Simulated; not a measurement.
Run report: EuAgGe, geometry relaxation (part 1 of 2)

- system: EuAgGe (C2/m, 6 atoms in the cell)
- method: DFT PBEsol, scalar-relativistic, plane waves, PAW, spin-polarised

The structure derives from a Materials Project entry. Figures and captions count atoms from 1; the log counts them from 0 in places.

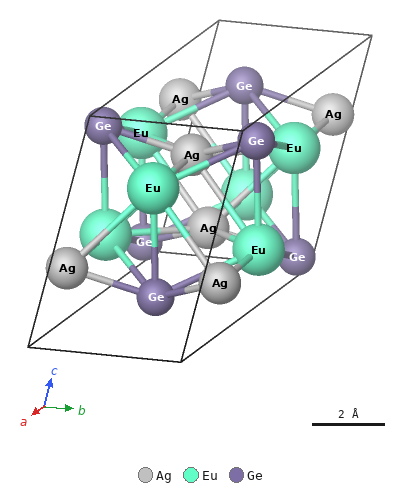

*The structure as given in the input (ball-and-stick view of the cell 2 times as large as that of the calculation, set on its symmetry axes, seen slightly off an axis). An atom can appear more than once, as a periodic image.*

## Input
```yaml
crystal:
  lattice:
    - [5.299268654, -2.2813857662, 0.0379196587]
    - [5.299268654, 2.2813857662, 0.0379196587]
    - [-5.1020078736, 0.0, 5.3681278874]
  atoms:
    - { symbol: Ag, position: [0.8278287896, 0.8278287896, 0.270998834] }
    - { symbol: Ag, position: [0.1721712104, 0.1721712104, 0.729001166] }
    - { symbol: Eu, position: [0.4590125417, 0.4590125417, 0.7026904877], spin: 7.34 }
    - { symbol: Eu, position: [0.5409874583, 0.5409874583, 0.2973095123], spin: 7.34 }
    - { symbol: Ge, position: [0.1560421388, 0.1560421388, 0.1072128936] }
    - { symbol: Ge, position: [0.8439578612, 0.8439578612, 0.8927871064] }
basis:
  ecutwfc: 420
kpoints:
  mp_grid: { grid: [8, 8, 6] }
hamiltonian:
  xc: pbesol
scf:
  occupations: { method: gaussian, width: 0.05 }
  lower_state_search: "off"
output:
  forces: true
  stress: true
  eigenvalues: true
  populations: true
  hubbard: { sites: [{ species: Eu, l: f }] }
  write_density: true
  write_potential: true
  elf: true
  volumetric_format: npy
magnetization:
  spin_polarized: true
relax:
  adjacent_minimum: "off"
  f_tol: 0.005
  max_steps: 80
  cell: { stress_tol: 0.05 }
```

Launched with:
```bash
dft run input.yaml --threads 8 --pin off --max-ram 14336MiB --backend cpu --events-out ev --progress --plain --runs-dir out
```

## What the program printed
```
Eu: projections on atomic orbitals take those of the free atom [Kr 4d10] 4f7 5s2 5p6 5d0 6s2, of charge +0.00 (hamiltonian.pseudopotentials.projection_atoms); the dataset's partial waves leave at most 1.0e-3 of an orbital's norm unspanned inside its sphere
Engine: dft, x86_64-unknown-linux-gnu
Pseudopotentials: kind: paw
Pseudopotential: Ag, paw, valence charge 19, recommended cutoff 420 eV (normal), Ag.paw
Pseudopotential: Eu, paw, valence charge 17, recommended cutoff 420 eV (normal), Eu.paw
Pseudopotential: Ge, paw, valence charge 14, recommended cutoff 420 eV (normal), Ge.paw
Functional definition: PBEsol
  exchange = pbesol_x
  correlation = pbesol_c
Crystal: 6 atoms, lattice volume = 130.681 Å³
Basis set: ecut = 420 eV, 2559 PW (Γ), exchange–correlation on 80×80×100 points (8 copies of the dense FFT grid, shifted against one another)
Bands: 69, of which v1, the nominal top of the filled ones, is band 50 counted from 1 (49 counted from 0)
Symmetry: 4 space group operations
Space group: C2/m (ITA 12), of the structure as read, at distance tolerance 5.1e-5 Å
Magnetic group: BNS 12.58 (UNI 65), of the structure as read, at distance tolerance 5.1e-5 Å
k-points: 114 of 384
Non-local potential: Ag, projectors of the file, l = 0: 3, l = 1: 2, l = 2: 2, l = 3: 1
Non-local potential: Eu, projectors of the file, l = 0: 3, l = 1: 2, l = 2: 2, l = 3: 3
Non-local potential: Ge, projectors of the file, l = 0: 2, l = 1: 2, l = 2: 3, l = 3: 1
PAW form: soft (Blöchl's): semilocal exchange-correlation on the pseudo side does not see the compensation charge
PAW frozen core: Ag, regenerated for the run's functional, and the local potential with it (the file was generated under x = pbe(κ = 0.804, μ = 0.2195149727645171), c = pbe(β = 0.06672455060314922))
PAW frozen core: Eu, regenerated for the run's functional, and the local potential with it (the file was generated under x = pbe(κ = 0.804, μ = 0.2195149727645171), c = pbe(β = 0.06672455060314922))
PAW frozen core: Ge, regenerated for the run's functional, and the local potential with it (the file was generated under x = pbe(κ = 0.804, μ = 0.2195149727645171), c = pbe(β = 0.06672455060314922))
PAW one-centre angular grid: Ag, 590 points (default); XC on 64 Gauss nodes
PAW one-centre angular grid: Eu, 590 points (default); XC on 64 Gauss nodes
PAW one-centre angular grid: Ge, 590 points (default); XC on 64 Gauss nodes
Initial density: superposition of atomic densities (chi_scale 0.1, normalization cell)
Starting moments: Σ|m| = 14.68 μB on 2 of 6 sites
Initial wavefunctions: pseudopotential atomic-orbital guess
Functional: x = pbesol(κ = 0.804, μ = 0.12345679012345678), c = pbesol(β = 0.046)
SCF iter   1: F=—  HF=-40882.093775 eV  |F-HF|=—  |Δ(HF+E_count)|=         —  Δρ=2.47e-1 (↑2.47e-1 ↓1.86e-1)  dr2=2.15e1  dr2_m=5.36e1  M=15.002 μB ∫|m|=15.323 μB  β_m=1.00  ethr=3.10e-3  ⟨swp⟩=5.8  Hψ=49987  notcnv=0  defer=33
preconditioner: auto → Kerker (q_TF=auto, 2.609 Å⁻¹)  [metal: Δε(μ)=0.002 eV  Ē_g=13.408 eV  σ=0.050 eV  W_gap=0.02  n_scr=40 (ndim 8)  ℏωp=29.1 eV  f_vac=0.000  D(μ)=3.92/eV (n_scr^D=30)]
spin=Collinear: Kerker preconditioning applied to the charge; magnetization (m = ρ↑ − ρ↓) channel mixes plain (no charge-response kernel on spin).
SCF iter   2: F=—  HF=-40868.232943 eV  |F-HF|=—  |Δ(HF+E_count)|=    1.39e1  Δρ=2.73e-2 (↑2.73e-2 ↓2.49e-2)  dr2=2.17e0  dr2_m=5.08e-1  M=14.109 μB ∫|m|=14.354 μB  β_m=1.00  ethr=3.10e-3  ⟨swp⟩=3.1  Hψ=41857  notcnv=0  defer=1241
SCF iter   3: F=—  HF=-40873.049807 eV  |F-HF|=—  |Δ(HF+E_count)|=    4.82e0  Δρ=1.30e-2 (↑1.30e-2 ↓8.72e-3)  dr2=6.82e-1  dr2_m=2.37e-2  M=13.997 μB ∫|m|=14.186 μB  β_m=1.00  ethr=2.17e-3  ⟨swp⟩=2.1  Hψ=25275  notcnv=0  defer=1271
SCF iter   4: F=—  HF=-40878.739827 eV  |F-HF|=—  |Δ(HF+E_count)|=    5.69e0  Δρ=1.08e-2 (↑1.08e-2 ↓7.40e-3)  dr2=1.85e-1  dr2_m=5.69e-2  M=13.652 μB ∫|m|=13.839 μB  β_m=0.30  ethr=6.82e-4  ⟨swp⟩=3.2  Hψ=30377  notcnv=0  defer=1275
SCF iter   5: F=—  HF=-40881.350058 eV  |F-HF|=—  |Δ(HF+E_count)|=    2.61e0  Δρ=5.94e-3 (↑5.94e-3 ↓5.65e-3)  dr2=1.29e-1  dr2_m=6.81e-3  M=13.842 μB ∫|m|=13.994 μB  β_m=1.00  ethr=1.85e-4  ⟨swp⟩=3.1  Hψ=34582  notcnv=0  defer=1275
SCF iter   6: F=—  HF=-40882.621444 eV  |F-HF|=—  |Δ(HF+E_count)|=    1.27e0  Δρ=5.44e-3 (↑5.44e-3 ↓2.65e-3)  dr2=2.65e-2  dr2_m=1.71e-2  M=13.620 μB ∫|m|=13.793 μB  β_m=0.30  ethr=1.29e-4  ⟨swp⟩=3.1  Hψ=30300  notcnv=0  defer=1272
SCF iter   7: F=—  HF=-40883.099559 eV  |F-HF|=—  |Δ(HF+E_count)|=   4.78e-1  Δρ=7.55e-3 (↑7.55e-3 ↓2.22e-3)  dr2=5.25e-2  dr2_m=2.59e-2  M=13.559 μB ∫|m|=13.741 μB  β_m=0.30  ethr=2.65e-5  ⟨swp⟩=2.7  Hψ=24935  notcnv=0  defer=1270
SCF iter   8: F=—  HF=-40883.311219 eV  |F-HF|=—  |Δ(HF+E_count)|=   2.12e-1  Δρ=2.16e-3 (↑2.16e-3 ↓1.65e-3)  dr2=1.09e-2  dr2_m=1.45e-3  M=13.704 μB ∫|m|=13.861 μB  β_m=1.00  ethr=2.65e-5  ⟨swp⟩=2.4  Hψ=27574  notcnv=0  defer=1274
SCF iter   9: F=—  HF=-40883.428093 eV  |F-HF|=—  |Δ(HF+E_count)|=   1.17e-1  Δρ=7.00e-4 (↑7.00e-4 ↓6.80e-4)  dr2=1.04e-3  dr2_m=2.55e-4  M=13.675 μB ∫|m|=13.836 μB  β_m=1.00  ethr=1.09e-5  ⟨swp⟩=2.5  Hψ=26748  notcnv=0  defer=1267
SCF iter  10: F=—  HF=-40883.475552 eV  |F-HF|=—  |Δ(HF+E_count)|=   4.75e-2  Δρ=2.85e-4 (↑2.85e-4 ↓2.56e-4)  dr2=4.41e-5  dr2_m=8.08e-5  M=13.665 μB ∫|m|=13.828 μB  β_m=0.30  ethr=1.04e-6  ⟨swp⟩=2.3  Hψ=27437  notcnv=0  defer=1266
Mixer restart at iter 10: flushing history
spin-set hold released at iteration 10 (site moments contracting): the magnetisation degrees of freedom join the quasi-Newton model from the next iteration; the mixer history was flushed
SCF iter  11: F=—  HF=-40883.497719 eV  |F-HF|=—  |Δ(HF+E_count)|=   2.22e-2  Δρ=6.21e-4 (↑6.21e-4 ↓3.26e-4)  dr2=9.89e-4  dr2_m=6.23e-5  M=13.680 μB ∫|m|=13.840 μB  β_m=0.65  ethr=4.41e-8  ⟨swp⟩=3.0  Hψ=28229  notcnv=0  defer=1266
SCF iter  12: F=—  HF=-40883.541752 eV  |F-HF|=—  |Δ(HF+E_count)|=   4.40e-2  Δρ=1.66e-2 (↑1.66e-2 ↓1.46e-3)  dr2=3.42e-1  dr2_m=8.57e-2  M=13.378 μB ∫|m|=13.595 μB  β_m=0.37  ethr=4.41e-8  ⟨swp⟩=4.3  Hψ=44207  notcnv=0  defer=1266  recentre
SCF iter  13: F=—  HF=-40883.520051 eV  |F-HF|=—  |Δ(HF+E_count)|=   2.17e-2  Δρ=6.40e-4 (↑6.40e-4 ↓2.74e-4)  dr2=1.82e-4  dr2_m=2.46e-4  M=13.658 μB ∫|m|=13.821 μB  β_m=0.69  ethr=4.41e-8  ⟨swp⟩=3.7  Hψ=41562  notcnv=0  defer=1264
SCF iter  14: F=—  HF=-40883.520167 eV  |F-HF|=—  |Δ(HF+E_count)|=   1.16e-4  Δρ=1.02e-3 (↑1.02e-3 ↓1.22e-4)  dr2=1.12e-3  dr2_m=3.67e-4  M=13.648 μB ∫|m|=13.812 μB  β_m=0.84  ethr=4.41e-8  ⟨swp⟩=2.0  Hψ=23743  notcnv=0  defer=1265  recentre
SCF iter  15: F=—  HF=-40883.520101 eV  |F-HF|=—  |Δ(HF+E_count)|=   6.58e-5  Δρ=1.95e-4 (↑1.95e-4 ↓2.03e-5)  dr2=5.39e-5  dr2_m=1.13e-5  M=13.660 μB ∫|m|=13.822 μB  β_m=0.69  ethr=4.41e-8  ⟨swp⟩=2.0  Hψ=22608  notcnv=0  defer=1265
SCF iter  16: F=—  HF=-40883.520097 eV  |F-HF|=—  |Δ(HF+E_count)|=   4.76e-6  Δρ=5.54e-6 (↑5.42e-6 ↓5.54e-6)  dr2=4.28e-7  dr2_m=5.79e-9  M=13.663 μB ∫|m|=13.825 μB  β_m=0.84  ethr=4.41e-8  ⟨swp⟩=1.0  Hψ=14524  notcnv=0  defer=1265
SCF iter  17: F=—  HF=-40883.520097 eV  |F-HF|=—  |Δ(HF+E_count)|=   2.39e-8  Δρ=1.72e-5 (↑1.72e-5 ↓3.53e-6)  dr2=4.87e-7  dr2_m=7.14e-8  M=13.663 μB ∫|m|=13.825 μB  β_m=0.84  ethr=4.28e-10  ⟨swp⟩=2.0  Hψ=24356  notcnv=0  defer=1265
iter 18 did not close the SCF: its close was put off until two iterations running show no level that it waits for move by more than its bar (scf_convergence_deferred on its scf_iter line)
SCF iter  18: F=-40883.520097 eV  HF=-40883.520097 eV  |F-HF|=1.89e-8  |Δ(HF+E_count)|=   3.77e-8  Δρ=1.87e-6 (↑1.87e-6 ↓1.31e-6)  dr2=1.70e-8  dr2_m=4.51e-10  M=13.663 μB ∫|m|=13.825 μB  β_m=0.73  ethr=1.00e-10  ⟨swp⟩=15.5  Hψ=121224  notcnv=0
iter 19 did not close the SCF: its close was put off until two iterations running show no level that it waits for move by more than its bar (scf_convergence_deferred on its scf_iter line)
SCF iter  19: F=-40883.520097 eV  HF=-40883.520097 eV  |F-HF|=3.18e-9  |Δ(HF+E_count)|=   3.03e-9  Δρ=1.62e-6 (↑1.62e-6 ↓6.37e-7)  dr2=5.41e-9  dr2_m=5.95e-10  M=13.663 μB ∫|m|=13.825 μB  β_m=0.87  ethr=1.70e-11  ⟨swp⟩=6.5  Hψ=92817  notcnv=0
SCF iter  20: F=-40883.520097 eV  HF=-40883.520097 eV  |F-HF|=1.97e-9  |Δ(HF+E_count)|=  2.26e-10  Δρ=1.06e-6 (↑1.06e-6 ↓2.37e-7)  dr2=1.64e-9  dr2_m=2.84e-10  M=13.663 μB ∫|m|=13.825 μB  ethr=5.41e-12  ⟨swp⟩=6.4  Hψ=86638  notcnv=0
SCF 1 converged in 20 iterations: F = -40883.520097 eV  dr2 = 1.64e-9
  greatest PAW one-centre occupation: 1.001 electrons in one spin orbital (limit 2), on the Ag atom at site 1 (counted from 0), in its partial waves of l = 0
relax step   1: F+E_penalty+E_count = -40883.52009669 eV  Δ(F+E_penalty+E_count) = +0.000e0 eV  max|allowed force component| = 5.609e-4 eV/Å  Δτ_max = 0.0000 Å  P = +0.000 GPa  Ω = 130.681 Å³  (20 SCF iters, dr2 threshold 1.00e-7 eV, accepted)
Initial density: handed on by an earlier stage of this run
Starting moments: Σ|m| = 14.68 μB on 2 of 6 sites; this step starts from the density that it was given
Initial wavefunctions: pseudopotential atomic-orbital guess (no wavefunctions were taken with the density)
iter 1 solved again at ethr=6.05e-8 eV; its pass at ethr=3.10e-3 eV (dr2=6.05e-5 eV) is discarded
SCF iter   1: F=—  HF=-40883.520034 eV  |F-HF|=—  |Δ(HF+E_count)|=         —  Δρ=2.12e-6 (↑2.12e-6 ↓2.77e-7)  dr2=6.07e-9  dr2_m=1.54e-9  M=13.663 μB ∫|m|=13.825 μB  β_m=0.30  ethr=6.05e-8  ⟨swp⟩=3.7  Hψ=105521  notcnv=0
eigensolver tolerance schedule: the retry pair's looser diagonalisation over-reported the residual by 9965.95 of it (diagonalisation noise at 0.24 of the residual, at the tolerance the schedule requests for it); recorded, not acted on — ethr = c·dr2/N_el stays at c = 1.0e-1
preconditioner: auto → Kerker (q_TF=auto, 2.609 Å⁻¹)  [metal: Δε(μ)=0.001 eV  Ē_g=14.672 eV  σ=0.050 eV  W_gap=0.01  n_scr=40 (ndim 8)  ℏωp=29.1 eV  f_vac=0.000  D(μ)=5.69/eV (n_scr^D=50)]
spin=Collinear: Kerker preconditioning applied to the charge; magnetization (m = ρ↑ − ρ↓) channel mixes plain (no charge-response kernel on spin).
SCF iter   2: F=—  HF=-40883.520097 eV  |F-HF|=—  |Δ(HF+E_count)|=   6.24e-5  Δρ=5.55e-6 (↑5.55e-6 ↓4.40e-7)  dr2=3.90e-8  dr2_m=9.25e-9  M=13.663 μB ∫|m|=13.825 μB  β_m=0.30  ethr=6.07e-12  ⟨swp⟩=3.5  Hψ=38128  notcnv=0
SCF iter   3: F=—  HF=-40883.520097 eV  |F-HF|=—  |Δ(HF+E_count)|=   2.66e-9  Δρ=1.87e-6 (↑1.87e-6 ↓1.76e-7)  dr2=4.67e-9  dr2_m=1.02e-9  M=13.663 μB ∫|m|=13.825 μB  β_m=0.65  ethr=6.07e-12  ⟨swp⟩=1.5  Hψ=17327  notcnv=0
SCF iter   4: F=—  HF=-40883.520097 eV  |F-HF|=—  |Δ(HF+E_count)|=  3.35e-10  Δρ=2.92e-7 (↑2.92e-7 ↓9.20e-8)  dr2=1.65e-10  dr2_m=3.05e-11  M=13.663 μB ∫|m|=13.825 μB  β_m=0.79  ethr=4.67e-12  ⟨swp⟩=1.5  Hψ=17043  notcnv=0
SCF iter   5: F=-40883.520097 eV  HF=-40883.520097 eV  |F-HF|=2.91e-11  |Δ(HF+E_count)|=  7.28e-12  Δρ=9.73e-8 (↑9.73e-8 ↓4.58e-8)  dr2=3.67e-11  dr2_m=2.73e-12  M=13.663 μB ∫|m|=13.825 μB  ethr=1.00e-12  ⟨swp⟩=7.4  Hψ=72953  notcnv=0
SCF 2 converged in 5 iterations: F = -40883.520097 eV  dr2 = 3.67e-11
relax step   2: F+E_penalty+E_count = -40883.52009669 eV  Δ(F+E_penalty+E_count) = -1.630e-9 eV  max|allowed force component| = 5.539e-4 eV/Å  Δτ_max = 0.0000 Å  P = +0.000 GPa  Ω = 130.681 Å³  stress off target by 5.64e-3 GPa  SCF on the basis re-selected at this cell (its energy is not comparable with the rows above)  (5 SCF iters)
```

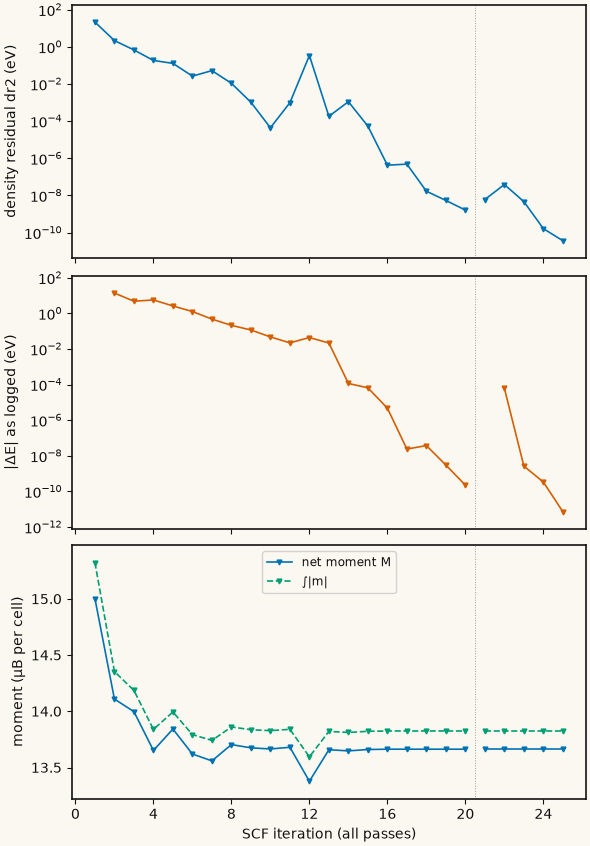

*Convergence of the self-consistent field: density residual dr2, size of the energy change and magnetic moment against the SCF iteration. The dotted lines part the SCF passes of the relaxation: geometry steps, rejected trials and re-solves on a re-selected basis.*

The passes take 20 and 5 iterations. The net moment goes from 15.0 to 13.7 μB per cell.

```
basis re-selected at this cell: Δ(F+E_penalty+E_count) = -1.630e-9 eV, ΔP = +0.000 GPa vs the last step (what re-selecting the basis moved, of the pressure what is left beyond the Pulay correction that the steps carried, after the strain that the cell walked since its last selection, with what the two solves' SCF thresholds leave and, on support functions, any second-order correction that the steps lacked; it is no measure of the basis error at this ecutwfc). This SCF's stress stands 5.64e-3 GPa from its target on what of the cell is left free (relax.cell.stress_tol is 5.00e-2 GPa) and its largest allowed force component is 5.54e-4 eV/Å (relax.f_tol is 5.00e-3 eV/Å): within both
SCF converged after 5 iterations
Magnetization: 13.6631 μB (56.8316 up, 43.1684 down)
Absolute magnetization: 13.8249 μB (∫|ρ↑−ρ↓|, with the PAW one-centre terms)
Spin contamination: 0.1302 ħ² per cell (⟨S²⟩ above its minimum at these occupations)
Per-site moments (μB) at R_I (Å): [(-0.008244617150568206, 1.0891217421865862), (-0.008244617150567646, 1.089121742186586), (6.67636456328553, 1.2876897467155997), (6.676364563285532, 1.2876897467155985), (-0.01941222461164945, 1.0337366367363998), (-0.01941222461164966, 1.0337366367363998)]
Free energy (F): -40883.520097 eV
Harris-Foulkes:  -40883.520097 eV  (|F-HF|=2.91e-11)
Internal energy: -40883.512982 eV  (E = F + TS)
E sigma→0 (E₀):  -40883.516540 eV
Entropy (-TS):   -0.007114 eV (-1.186 meV/atom)
Fermi energy:    13.607136 eV
```

Time and hardware: the PBEsol cell relaxation behind this (6 atoms in its input) took 55 s on 8 threads of AMD EPYC 7B13 (Zen 3), with a peak memory of 1.8 GiB. The host was shared, and the program was a development build.
